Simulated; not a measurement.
# Infrared and Raman lines of MgO₂

MgO₂ (space group R3̄m, No. 166), with a = 3.143 Å and c = 10.335 Å. Zone-centre modes computed with PBEsol+D3(BJ) by linear response (a plane-wave cutoff of 420 eV and 9 × 9 × 9 k-points), at the computed lattice constants. Each line is drawn with a width of 10 cm⁻¹, chosen for the plot; the lines are those of transverse modes, and the longitudinal ones of polar modes lie higher.

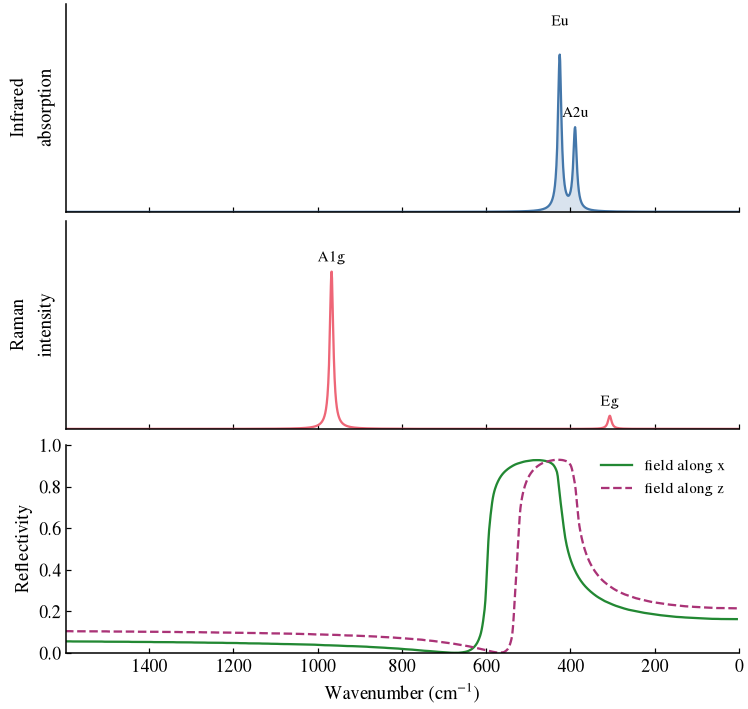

Of the 9 modes at the zone centre three are acoustic. The other 6 lie at four frequencies. In the infrared spectrum the Eu mode at 425.3 cm⁻¹ is the strongest. The strongest Raman line is the A1g one at 966.7 cm⁻¹. The crystal has a centre of inversion, so no mode shows in both spectra. With the field along x more than 80 % of the light is reflected from about 430 to 575 cm⁻¹: the reststrahlen band. The reflectivity treats each mode as an oscillator whose damping is assumed to be 2 % of its frequency.

Whether MgO₂ takes this structure at room conditions isn't tested here.

The run (DFPT phonons and Raman tensors, PBEsol+D3(BJ), MgO2, 3 atoms, k-mesh 9×9×9, cutoff 420 eV) took 1.8 min on 4 threads of Arm Neoverse V1, shared host.
